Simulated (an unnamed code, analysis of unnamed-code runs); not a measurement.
# A defect in a sheet: V_Br (site 1) in monolayer MoBr2O2, part 3 of 3

We look for the structure, spin, formation energy and gap states of neutral V_Br (site 1) in monolayer MoBr2O2. Model: a cell of 60 host atoms with 1 Br taken out.

unnamed code; plane-wave PAW DFT, PBE; supercells relaxed in a periodic cell with vacuum, the primitive cell and the final single points with the Coulomb interaction cut along the normal.

So far. Step 4 (Band edges against the vacuum level): The band edges were searched for over the zone, on the density of this mesh. The valence top lies 6.97 eV and the conduction bottom 5.52 eV below the vacuum level: a gap of 1.45 eV. Step 5 (Relaxing the neutral defect): With the common shift of the atoms taken out, the largest displacement is 0.60 Å, and the sheet with its defect is 0.65 Å thicker than the perfect one.

### Step 6. Energies and states on the vacuum scale

Level of this step: plane-wave PAW DFT, PBE, Coulomb cut-off along the normal; single point of a defect in a monolayer on the structure relaxed with PBE (unnamed code).

Single points with the cut-off give energies without the images along the normal, and levels against the vacuum; the images in the plane remain.

The cell differs from the one that the last finished run ended in (c 19.000 → 37.000 Å).

Input file q0_M1.point.pbe/input.yaml:

```yaml
crystal:
  lattice:
    - [15.53010861, 0.0, 0.0]
    - [0.0, 11.97294425, 0.0]
    - [0.0, 0.0, 37.0]
  atoms:
    - { symbol: Mo, position: [0.27028459, 0.31833464, 0.49968677] }
    - { symbol: Mo, position: [0.02090891, 0.02796215, 0.5024486] }
[... 22 atom lines left out ...]
    - { symbol: Br, position: [0.27485563, 0.69212352, 0.56963844] }
[... 2 atom lines left out ...]
    - { symbol: O, position: [0.39794679, 0.66861156, 0.50304292] }
[... 17 atom lines left out ...]
    - { symbol: O, position: [0.50378412, 0.50168694, 0.48923569] }
[... 4 atom lines left out ...]
    - { symbol: Mo, position: [0.50547168, 0.70423247, 0.48554527] }
[... 4 atom lines left out ...]
    - { symbol: O, position: [0.50359008, 0.84910837, 0.48945622] }
[... 2 atom lines left out ...]
    - { symbol: O, position: [0.60355791, 0.66979482, 0.5048125] }
  periodic: [true, true, false]
basis:
  ecutwfc: 420
  xc_grid: 2
hamiltonian:
  xc: pbe
kpoints:
  mp_grid: { grid: [1, 1, 1] }
magnetization:
  spin_polarized: true
  initial_magnetization: 1
  spin_locking: { lock_magnetization: hard }
scf:
  occupations: { method: fixed }
  max_iter: 60
output:
  forces: true
  eigenvalues: true
  eigenstates: { localisation: true }
  populations: true
  band_densities: [{ bands: [v1, v1] }, { bands: [c1, c1] }]
  dos: { e_range: [-4, 4], de: 0.05, method: smearing }
  write_density: true
  write_potential: true
  volumetric_format: npy
checkpoint:
  write: "../q0_M1.point.pbe.run"
  compress: false
  write_wavefunctions: false
  write_every: 100000
```

Launch:

```
$ dft run input.yaml --threads 4 --pin off --max-ram 10362MiB --backend cpu --events-out ev --progress --plain --runs-dir out
```

Numbers of over 12 decimals in the logs are rounded to 6 here.

The log of the run:

```text
[...]
Crystal: 59 atoms, lattice volume = 6879.822 Å³
Basis set: ecut = 420 eV, 134349 PW (Γ), exchange–correlation on 216×162×500 points (8 copies of the dense FFT grid, shifted against one another)
Bands: 296, of which v1, the nominal top of the filled ones, is band 237 counted from 1 (236 counted from 0)
Symmetry: 1 space group operations
[...]
k-points: 1
[...]
Starting moments: Σ|m| = 1 μB on 59 of 59 sites
[...]
SCF iter   1: F=—  HF=-137210.772321 eV  |F-HF|=—  |Δ(HF+E_count)|=         —  Δρ=3.36e-2 (↑3.28e-2 ↓3.36e-2)  dr2=3.96e2  dr2_m=1.59e-1  M=1.000 μB ∫|m|=1.064 μB  β_m=0.30  ethr=3.10e-3  ⟨swp⟩=7.0  Hψ=2751  notcnv=0  defer=111
[...]
SCF iter  24: F=-137122.575295 eV  HF=-137122.575295 eV  |F-HF|=4.48e-9  |Δ(HF+E_count)|=  8.73e-11  Δρ=8.97e-8 (↑8.97e-8 ↓6.19e-8)  dr2=3.64e-9  dr2_m=1.47e-10  M=1.000 μB ∫|m|=1.259 μB  ethr=1.00e-12  ⟨swp⟩=8.0  Hψ=3264  notcnv=0
SCF 1 converged in 24 iterations: F = -137122.575295 eV  dr2 = 3.64e-9
[...]
SCF converged after 24 iterations
[...]
Magnetization: 1.0000 μB (237.0000 up, 236.0000 down)
Absolute magnetization: 1.2531 μB (∫|ρ↑−ρ↓|, with the PAW one-centre terms)
[...]
Per-site moments (μB) at R_I (Å): [(7.393854242318255e-5, 0.713483), (5.090902300799416e-5, 0.714315), (-0.000416465, 1.017542), [... 56 left out ...]
Free energy (F): -137122.575295 eV
[...]
Internal energy: -137122.575295 eV  (E = F + TS)
E sigma→0 (E₀):  -137122.575295 eV
Fermi energy:    -5.855933 (↑ -5.855933, ↓ -6.956451) eV
[...]
--- Forces (eV/Å), atoms counted from 1 ---
  atom   1  Mo    -0.01575856     0.01125779     0.01461984
  atom   2  Mo    -0.00268454     0.00380680     0.02257174
  [... 2 atoms left out ...]
  atom   5  Br    -0.00063010    -0.00486497     0.00495965
  [... 5 atoms left out ...]
  atom  11  Mo    -0.02610948    -0.01180669    -0.00974641
  [... 12 atoms left out ...]
  atom  24  Br    -0.00259362    -0.00087143    -0.00164685
  atom  25  Br    -0.00344344     0.00049232     0.00522755
  [... 2 atoms left out ...]
  atom  28  O      0.00206532     0.00322040     0.00275127
  [... 17 atoms left out ...]
  atom  46  O      0.00140779    -0.00056122    -0.00365920
  [... 4 atoms left out ...]
  atom  51  Mo     0.00210996     0.00884137    -0.00459749
  [... 3 atoms left out ...]
  atom  55  Br     0.00468406    -0.00776708    -0.00302859
  atom  56  O     -0.00420936    -0.00429247     0.00199652
  [... 2 atoms left out ...]
  atom  59  O      0.01370687    -0.00086919     0.00208767
  max |Σ_I F_I| component: 3.45e-5 eV/Å
--- Band table (eV) ---
[...]
° read free of the cell's end (the report's vacuum.weakly_bound_levels)
--- Löwdin populations: 59 sites ---
  site symbol       q [e]    m [muB]
     0     Mo     12.6874     0.0005
     1     Mo     12.6858     0.0002
  [... 2 atoms left out ...]
     4     Br      7.1343     0.0000
  [... 5 atoms left out ...]
    10     Mo     12.7372     0.5194
  [... 12 atoms left out ...]
    23     Br      7.1362    -0.0000
    24     Br      7.1700     0.1098
  [... 2 atoms left out ...]
    27      O      6.5591     0.0030
  [... 17 atoms left out ...]
    45      O      6.3899    -0.0002
  [... 4 atoms left out ...]
    50     Mo     12.5253     0.0292
  [... 3 atoms left out ...]
    54     Br      7.1040    -0.0000
    55      O      6.4826    -0.0004
  [... 2 atoms left out ...]
    58      O      6.4834     0.0118
  spilling = 0.004784 (of n_electrons = 473.000000)
--- Band densities, each state counted as filled ---
  window                                       electrons  max residual (eV)  cut levels
  bands: [v1, v1]                    1.000000 + 1.000000             2.1e-4           0
  bands: [c1, c1]                    1.000000 + 1.000000             3.9e-4           0
```

Elapsed: 7 min, on 4 threads of Arm Neoverse V1, shared host; peak memory 7.2 GiB.

With the cut-off the largest force on the relaxed structure is 0.030 eV/Å, so the structure stays at rest.

From eigenstates.tsv, first k-point; energies on the run's zero. The participation number counts the atoms that a state is spread over, of 59; bands count from 0.

```
spin  band  energy (eV)  occupation  participation  largest share on  share
down   230       -7.193        1.00           12.2              Br42   0.12
down   231       -7.139        1.00            8.4              Br22   0.19
down   232       -7.100        1.00            5.4              Br23   0.32
down   233       -7.014        1.00           17.5              Br24   0.09
down   234       -6.990        1.00           12.3              Br23   0.16
down   235       -6.957        1.00           13.5               Br5   0.13
down   236       -5.469        0.00           26.9              Mo11   0.08
down   237       -5.381        0.00            7.3              Mo11   0.23
down   238       -5.313        0.00           20.6              Mo31   0.11
down   239       -5.278        0.00           21.0              Mo30   0.10
down   240       -5.169        0.00           11.2              Mo50   0.18
  up   231       -7.189        1.00           14.9              Br53   0.11
  up   232       -7.144        1.00            9.1              Br22   0.18
  up   233       -7.020        1.00           16.0              Br23   0.12
  up   234       -6.999        1.00           12.1               Br6   0.13
  up   235       -6.960        1.00           13.1               Br5   0.15
  up   236       -5.856        1.00            5.5              Mo11   0.34
  up   237       -5.507        0.00           24.5              Mo11   0.11
  up   238       -5.315        0.00           20.5              Mo31   0.11
  up   239       -5.278        0.00           21.4              Mo30   0.10
  up   240       -5.172        0.00           21.3              Mo31   0.11
  up   241       -5.169        0.00           11.8              Mo50   0.18
```

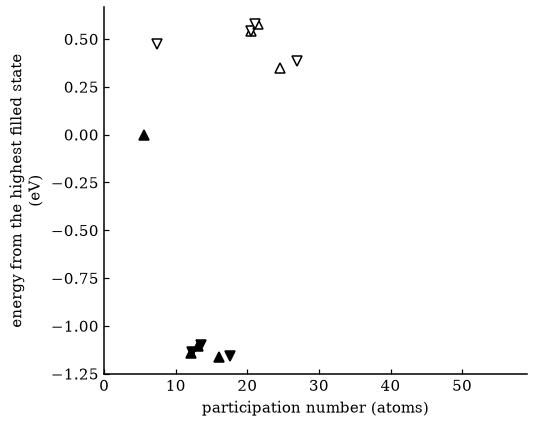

States next to the filling edge at the first k-point: energy against spread. Filled marks are occupied, open marks empty; triangles up and down are the spins.

Under PBE at the zone centre alone, the highest filled state is spin up, spread over 6 of 59 atoms, and the lowest empty one, 0.35 eV above it, is spin up, spread over 25 of 59 atoms.

Löwdin populations of the atoms near the centre, and their excess over far atoms of the same element, which can also hold differences between inequivalent host sites (the log counts sites from 0):

```
atom  distance from the centre (Å)  electrons  excess
 O59                          2.76      6.483   0.046
 O28                          2.80      6.559   0.122
Mo51                          2.99     12.525  -0.165
 O46                          3.43      6.390  -0.047
Br25                          3.52      7.170   0.045
 O56                          3.56      6.483   0.045
Br55                          3.74      7.104  -0.021
 Br5                          3.84      7.134   0.009
```

The largest moments in the atoms' spheres: Mo11 0.24, Mo21 0.08, Br23 0.07, Br25 0.06, Br22 0.03, Br44 0.03 μB.

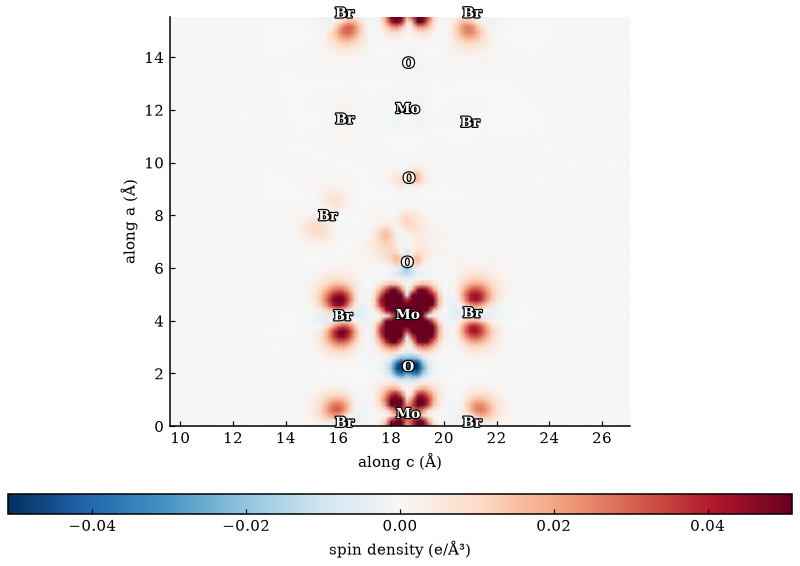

Spin density in the ca plane at fractional y = 0.666, through the centre, with atoms of Mo and Br and O within 0.45 Å of it. The far vacuum is left out of the map.

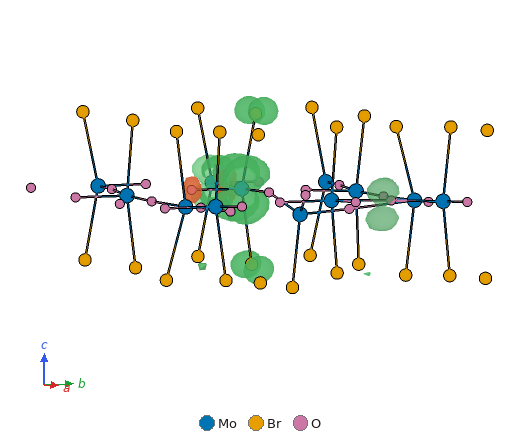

Surfaces of spin density = ±0.03 e/Å³, which hold about 50 % of the integral of its size. The two colours are the two signs. Bonds to atoms that aren't drawn are left out.

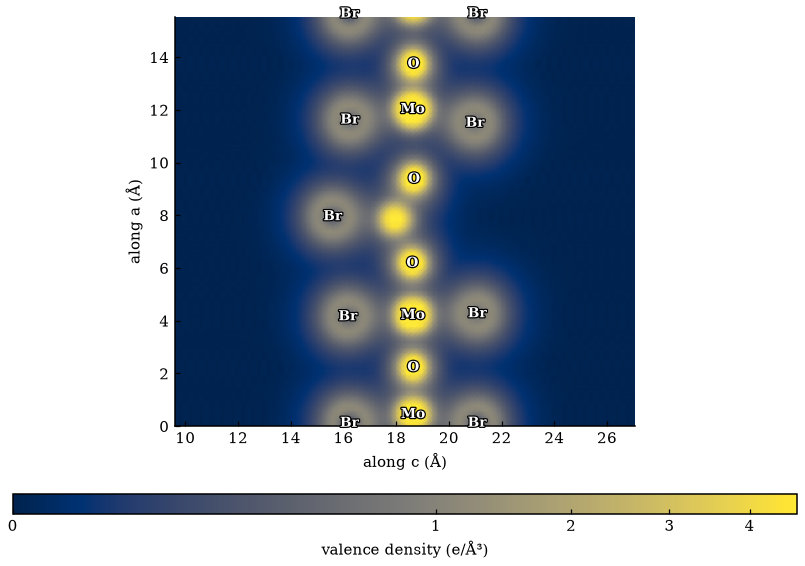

Valence density in the ca plane at fractional y = 0.666, through the centre, with atoms of Mo and Br and O within 0.45 Å of it. It is the smooth field of the valence electrons, not physical close to the nuclei. The colour scale is stretched toward low values. The far vacuum is left out of the map.

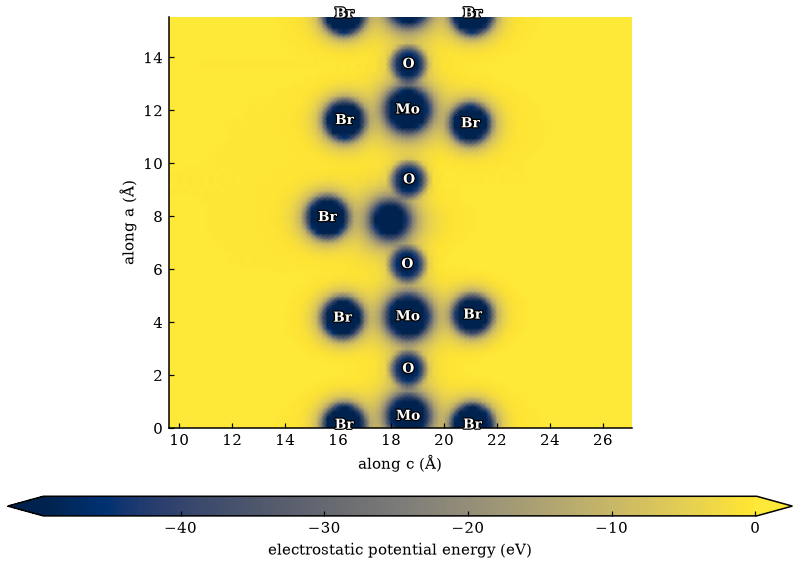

Electrostatic potential energy in the ca plane at fractional y = 0.666, through the centre, with atoms of Mo and Br and O within 0.45 Å of it. With pseudopotentials it is smooth inside the atoms' cores, unlike the true potential. The far vacuum is left out of the map.

Formation energy from total energies, with Br (solid Br2 (Cmce)) as references:

```
total moment (μB)  formation energy (eV)
                1                   1.08
```

Levels in the gap that spread over about a quarter of the atoms at most (wider ones, and those within about 0.1 eV of an edge, are left out):

```
spin  occupation  above the perfect sheet's valence top (eV)  atoms it spreads over
  up        1.00                                        1.11                    5.5
```

### Step 7. Outcome

| Property | Result |
| --- | --- |
| valence top of the perfect sheet below vacuum | 6.97 eV |
| gap of the perfect sheet (PBE) | 1.45 eV |
| largest displacement, common shift taken out | 0.60 Å |
| atoms nearest to the centre | O 2.76, O 2.80, Mo 2.99, O 3.43, Br 3.52, O 3.56 Å |
| formation energy, elements as references (PBE) | 1.08 eV |
| moment of the lowest state among those obtained | 1 μB |
| levels over 0.1 eV inside the gap, on about a quarter of the atoms or fewer | 1 |

**Reading.** Under PBE the neutral defect costs 1.08 eV against the perfect sheet and the elements' reference phases, with the moment held at 1 μB, the only one obtained. 1 localised Kohn–Sham level lies inside the gap, counting those on about a quarter of the atoms or fewer and clear of the band edges; the highest filled one is 1.11 eV above the valence top. What this leaves open: the images lie 12.0 Å apart in the plane; semilocal functionals make the gap too small and spread bound carriers; Kohn–Sham levels are not transition levels, and excitons, strong in sheets, are left out; a free-standing sheet, no substrate.

[Logs are printed without paths, hosts, clocks, repeated set-up lines and the standing remarks that a program may print on its own settings, such as how far it seeks lower states.]

[Hosts, paths, dates, database ids (printed as entryN), source tags and the programs' standing remarks are cut or masked in the printed files.]

[Maps of the electrostatic potential energy from the unnamed code leave out the sawtooth potential of an applied field or a dipole correction, so their vacuum need not be flat.]
